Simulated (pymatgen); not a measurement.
# Which substance is it?

The powder pattern below belongs to one of these crystals of the zinc blende type: GaP (a = 5.45 Å), InAs (a = 6.06 Å), InSb (a = 6.48 Å) or GaAs (a = 5.65 Å). It was simulated for Cu Kα radiation (1.5418 Å). Which one?

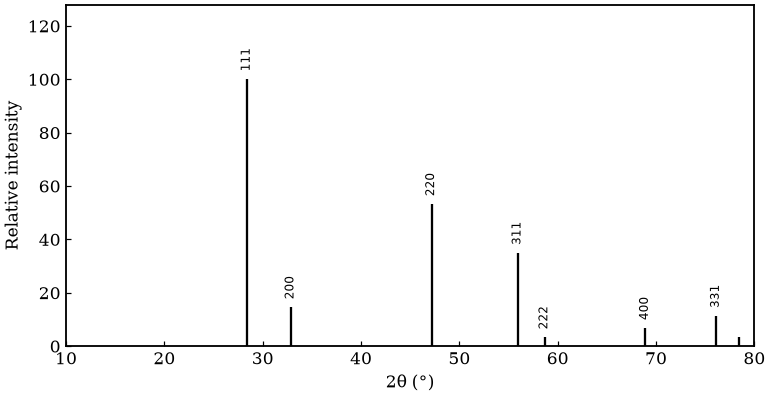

**Answer.** (311) stands at 2θ = 55.95°, so d = 1.5418 / (2 sin 27.975°) = 1.643 Å and a = d√11 = 5.45 Å. That is GaP.

Run time: 3.3 s on 1 thread of Arm Neoverse N1, shared host (pymatgen, X-ray powder pattern, GaP).
